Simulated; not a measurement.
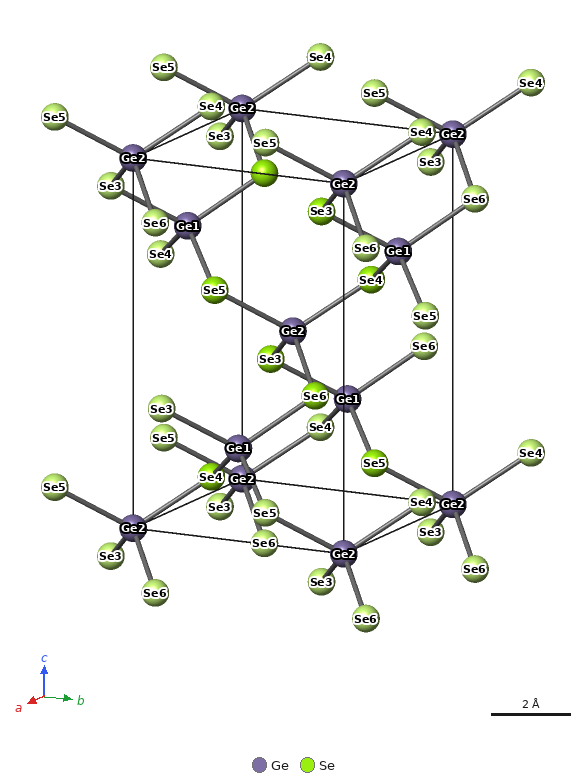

**Figure 1.** The structure (ball-and-stick view of the cell 2 times as large as that of the calculation, set on its symmetry axes, seen at an oblique angle; neighbours outside the cell are drawn fainter; atoms are numbered from 1 in the order of the input). Near neighbours in the crystal (not all of them lie inside the picture): Ge has 4 Se at 2.40 Å; Se has 2 Ge at 2.40 Å.

# GeSe₂: single-point calculation

GeSe₂ (I-42d, 6 atoms in the cell), computed with DFT PBE, scalar-relativistic, plane waves, PAW, no spin polarisation.

The structure derives from a Materials Project entry. Figures and captions count atoms from 1; the log counts them from 0 in places.

Input file:
```yaml
crystal:
  lattice:
    - [-3.0212119835, 3.0212119835, 4.8514229656]
    - [3.0212119835, -3.0212119835, 4.8514229656]
    - [3.0212119835, 3.0212119835, -4.8514229656]
  atoms:
    - { symbol: Ge, position: [0.75, 0.25, 0.5] }
    - { symbol: Ge, position: [0.0, 0.0, 0.0] }
    - { symbol: Se, position: [0.6400250775, 0.625, 0.5150250775] }
    - { symbol: Se, position: [0.375, 0.8900250775, 0.0150250775] }
    - { symbol: Se, position: [0.875, 0.3599749225, 0.9849749225] }
    - { symbol: Se, position: [0.1099749225, 0.125, 0.4849749225] }
basis:
  ecutwfc: 420
kpoints:
  mp_grid: { grid: [6, 6, 6] }
hamiltonian:
  xc: pbe
scf:
  occupations: { method: gaussian, width: 0.05 }
output:
  forces: true
  stress: true
  eigenvalues: true
```

Hardware: 1 thread of Intel Xeon (Granite Rapids), 32 GiB of memory available, shared host.

Run as:
```bash
dft run input.yaml --threads 1 --pin off --max-ram 2560MiB --backend cpu --events-out ev --progress --plain --runs-dir out
```

Log:
```
Engine: dft, x86_64-unknown-linux-gnu
Pseudopotentials: kind: paw
Pseudopotential: Ge, paw, valence charge 14, recommended cutoff 420 eV (normal), Ge.paw
Pseudopotential: Se, paw, valence charge 16, recommended cutoff 420 eV (normal), Se.paw
Functional definition: PBE
  parameter kappa = 0.804
  parameter beta = 0.06672455060314922
  exchange = pbe_x(kappa = kappa, mu = beta*pi^2/3)
  correlation = pbe_c(beta = beta)
Crystal: 6 atoms, lattice volume = 177.130 Å³
Basis set: ecut = 420 eV, 3441 PW (Γ), exchange–correlation on 90×90×90 points (8 copies of the dense FFT grid, shifted against one another)
Bands: 56, of which v1, the nominal top of the filled ones, is band 46 counted from 1 (45 counted from 0)
Symmetry: 8 space group operations
Space group: I-42d (ITA 122), of the structure as read, at distance tolerance 5.6e-5 Å
k-points: 30 of 216 (time reversal used)
Non-local potential: Ge, projectors of the file, l = 0: 2, l = 1: 2, l = 2: 3, l = 3: 1
Non-local potential: Se, projectors of the file, l = 0: 2, l = 1: 2, l = 2: 3, l = 3: 1
PAW form: soft (Blöchl's): semilocal exchange-correlation on the pseudo side does not see the compensation charge
PAW one-centre angular grid: Ge, 590 points (default); XC on 64 Gauss nodes
PAW one-centre angular grid: Se, 590 points (default); XC on 64 Gauss nodes
Initial density: superposition of atomic densities (neutral atoms: chi_scale 0, normalization atom), corrected by the library's trained network
Initial wavefunctions: pseudopotential atomic-orbital guess
Functional: x = pbe(κ = 0.804, μ = 0.2195149727645171), c = pbe(β = 0.06672455060314922)
SCF iter   1: F=—  HF=-30467.831053 eV  |F-HF|=—  |Δ(HF+E_count)|=         —  Δρ=1.06e-3  dr2=1.73e-3  ethr=1.77e-3  ⟨swp⟩=6.1  Hψ=6174  notcnv=0  defer=2
preconditioner: auto → Resta (q_TF=auto, 2.446 Å⁻¹)  ε∞=3.5  [insulator: Δε(μ)=1.629 eV  Ē_g=10.077 eV  σ=0.050 eV  W_gap=1.00  n_scr=50 (ndim 8)  ℏωp=15.8 eV  f_vac=0.169  D(μ)=0.00/eV (n_scr^D=0)  ε∞_Penn≈3.5]
SCF iter   2: F=—  HF=-30467.830448 eV  |F-HF|=—  |Δ(HF+E_count)|=   6.05e-4  Δρ=6.65e-4  dr2=5.04e-4  ethr=1.88e-6  ⟨swp⟩=2.0  Hψ=2731  notcnv=0  defer=50
SCF iter   3: F=—  HF=-30467.830674 eV  |F-HF|=—  |Δ(HF+E_count)|=   2.26e-4  Δρ=2.70e-4  dr2=9.64e-5  ethr=5.48e-7  ⟨swp⟩=2.0  Hψ=2370  notcnv=0  defer=4
automatic band count: iteration 3 solves 54 bands in place of 56: the levels show a gap, and the empty bands left out lie too high to hold charge; the band table lists the bands solved (type scf.n_extra_bands for more)
SCF iter   4: F=—  HF=-30467.830890 eV  |F-HF|=—  |Δ(HF+E_count)|=   2.15e-4  Δρ=8.75e-5  dr2=1.20e-5  ethr=1.05e-7  ⟨swp⟩=2.0  Hψ=2070  notcnv=0  defer=4
SCF iter   5: F=—  HF=-30467.830908 eV  |F-HF|=—  |Δ(HF+E_count)|=   1.83e-5  Δρ=3.35e-5  dr2=1.63e-6  ethr=1.30e-8  ⟨swp⟩=3.0  Hψ=2970  notcnv=0  defer=4
SCF iter   6: F=—  HF=-30467.830908 eV  |F-HF|=—  |Δ(HF+E_count)|=   8.38e-8  Δρ=1.14e-5  dr2=2.41e-7  ethr=1.77e-9  ⟨swp⟩=2.0  Hψ=2970  notcnv=0  defer=4
SCF iter   7: F=-30467.830908 eV  HF=-30467.830908 eV  |F-HF|=4.45e-8  |Δ(HF+E_count)|=   9.86e-8  Δρ=3.68e-6  dr2=2.70e-8  ethr=1.09e-10  ⟨swp⟩=6.6  Hψ=6500  notcnv=0
SCF 1 converged in 7 iterations: F = -30467.830908 eV  dr2 = 2.70e-8
  greatest PAW one-centre occupation: 1.000 electrons in one spin orbital (limit 2), on the Se atom at site 4 (counted from 0), in its partial waves of l = 2
SCF converged after 7 iterations
Free energy (F): -30467.830908 eV
Harris-Foulkes:  -30467.830908 eV  (|F-HF|=4.45e-8)
Internal energy: -30467.830908 eV  (E = F + TS)
E sigma→0 (E₀):  -30467.830908 eV
Fermi energy:    5.747063 eV
--- Per-component energies (eV) ---
  E_band       = -2084.906224
  E_kinetic    = 691.038971
  E_local      = -16722.091481  (includes V_loc(G=0)·N_el)
  E_nonlocal   = -1543.205520
  E_hartree    = 7880.146557
  E_xc         = -564.677228
  E_vxc        = -517.339578  (∫ρ·V_xc dr)
  E_paw        = -11687.063804  (= ΣΔE_a)
  E_vpaw       = 246.390410  (= ΣTr[D̂ρ^β])
  E_aug_tail   = -0.001684  (compensation charges beyond the density's cutoff)
  E_ewald      = -8521.976719
  E_smearing   = -0.000000  (= −TS)
  E_closure    = 0.000000  (closes the sum)
  Σ components = -30467.830908   (vs F -30467.830908, Δ=0.00e0)
--- Forces (eV/Å), atoms counted from 1 ---
  atom   1  Ge     0.00000000     0.00000000     0.00000000
  atom   2  Ge     0.00000000     0.00000000     0.00000000
  atom   3  Se     0.00000000     0.00365227    -0.00000000
  atom   4  Se     0.00365227    -0.00000000     0.00000000
  atom   5  Se    -0.00365227     0.00000000    -0.00000000
  atom   6  Se     0.00000000    -0.00365227    -0.00000000
  max |Σ_I F_I| component: 5.38e-17 eV/Å
--- Stress (GPa, compression-positive) ---
        0.026773       0.000000       0.000000
        0.000000       0.026773      -0.000000
       -0.000000      -0.000000      -0.043315
  P = ⅓ Tr σ = 0.0034 GPa (0.034 kbar)
--- Band table (eV; the first three rows and the last of 30) ---
  k-point 0: bands = ["-42.0950", "-42.0948", "-42.0948", "-42.0946", "-42.0942", "-42.0939", "-42.0938", "-42.0938", "-41.9443", "-41.9441", "-41.9441", "-41.9440", "-41.8885", "-41.8884", "-41.8884", "-41.8884", "-41.8572", "-41.8572", "-41.8572", "-41.8572", "-19.7150", "-19.7072", "-19.7072", "-19.7047", "-19.6959", "-19.6959", "-19.6781", "-19.6764", "-19.6748", "-19.6722", "-8.9027", "-7.1339", "-7.1339", "-6.7901", "-3.9111", "-0.8699", "0.6641", "0.6641", "1.4882", "1.8647", "3.2611", "3.2611", "3.3298", "4.5886", "4.5886", "4.9330", "6.6066", "7.4167", "7.7197", "9.3036", "9.3036", "9.8674", "11.4929", "11.6850"]
  k-point 1: bands = ["-42.0950", "-42.0948", "-42.0948", "-42.0946", "-42.0941", "-42.0939", "-42.0939", "-42.0938", "-41.9442", "-41.9441", "-41.9441", "-41.9440", "-41.8885", "-41.8884", "-41.8884", "-41.8884", "-41.8572", "-41.8572", "-41.8572", "-41.8571", "-19.7147", "-19.7083", "-19.7064", "-19.7037", "-19.6966", "-19.6965", "-19.6779", "-19.6760", "-19.6750", "-19.6723", "-8.7937", "-7.2891", "-7.1628", "-6.8450", "-3.7124", "-1.1794", "0.7613", "0.9525", "1.6681", "1.7827", "3.2762", "3.2851", "3.5287", "4.1385", "4.5154", "4.6681", "7.0368", "7.4716", "8.1502", "9.1284", "9.4227", "9.9289", "10.9997", "11.2231"]
  k-point 2: bands = ["-42.0950", "-42.0949", "-42.0948", "-42.0947", "-42.0941", "-42.0939", "-42.0939", "-42.0939", "-41.9442", "-41.9441", "-41.9441", "-41.9441", "-41.8885", "-41.8884", "-41.8884", "-41.8884", "-41.8573", "-41.8572", "-41.8571", "-41.8571", "-19.7137", "-19.7101", "-19.7043", "-19.7021", "-19.6985", "-19.6980", "-19.6773", "-19.6756", "-19.6749", "-19.6729", "-8.4925", "-7.6444", "-7.1978", "-6.9985", "-3.2145", "-1.8295", "1.1102", "1.3782", "1.6001", "2.0502", "2.8445", "3.3259", "3.9516", "4.1488", "4.4097", "4.5191", "7.0411", "7.2042", "8.5958", "9.1528", "9.4332", "9.7957", "10.1664", "11.3696"]
  k-point 29: bands = ["-42.0949", "-42.0949", "-42.0948", "-42.0948", "-42.0940", "-42.0940", "-42.0939", "-42.0939", "-41.9441", "-41.9441", "-41.9441", "-41.9441", "-41.8885", "-41.8885", "-41.8884", "-41.8884", "-41.8572", "-41.8572", "-41.8572", "-41.8572", "-19.7098", "-19.7098", "-19.7084", "-19.7084", "-19.6945", "-19.6945", "-19.6770", "-19.6770", "-19.6739", "-19.6739", "-8.0742", "-8.0742", "-7.1852", "-7.1852", "-2.4470", "-2.4470", "1.3713", "1.3713", "2.8005", "2.8005", "2.9274", "2.9274", "3.1704", "3.1704", "4.5643", "4.5643", "6.5621", "6.5621", "7.9692", "7.9692", "9.4843", "9.4843", "11.5715", "11.5715"]
```

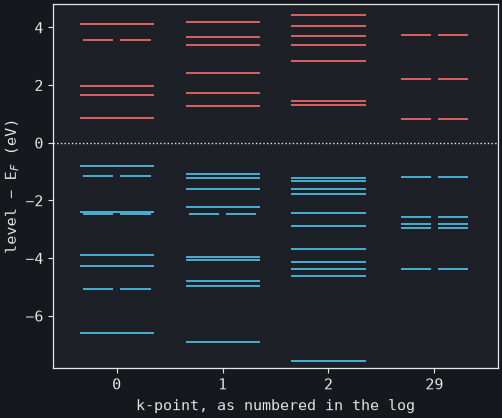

**Figure 2.** Kohn–Sham levels near the Fermi level (dotted) at the few k-points that the log prints; levels within 0.02 eV of each other stand side by side. Among these points the highest filled and lowest empty levels are 1.63 eV apart, which is the gap on the mesh.

Key numbers:

```json
{"quantity": "outcome", "value": "converged"}
{"quantity": "space group (tolerance 0.01 Å)", "value": "I-42d (122)"}
{"quantity": "electrons treated", "value": "92"}
{"quantity": "free energy", "value": "−30467.8309 eV"}
{"quantity": "Fermi energy", "value": "5.747 eV"}
{"quantity": "gap on the k-point mesh", "value": "1.63 eV"}
{"quantity": "pressure", "value": "0.00 GPa"}
{"quantity": "largest force (length of the vector)", "value": "0.004 eV/Å"}
{"quantity": "wall time", "value": "9.7 s"}
{"quantity": "peak memory", "value": "0.58 GiB"}
```
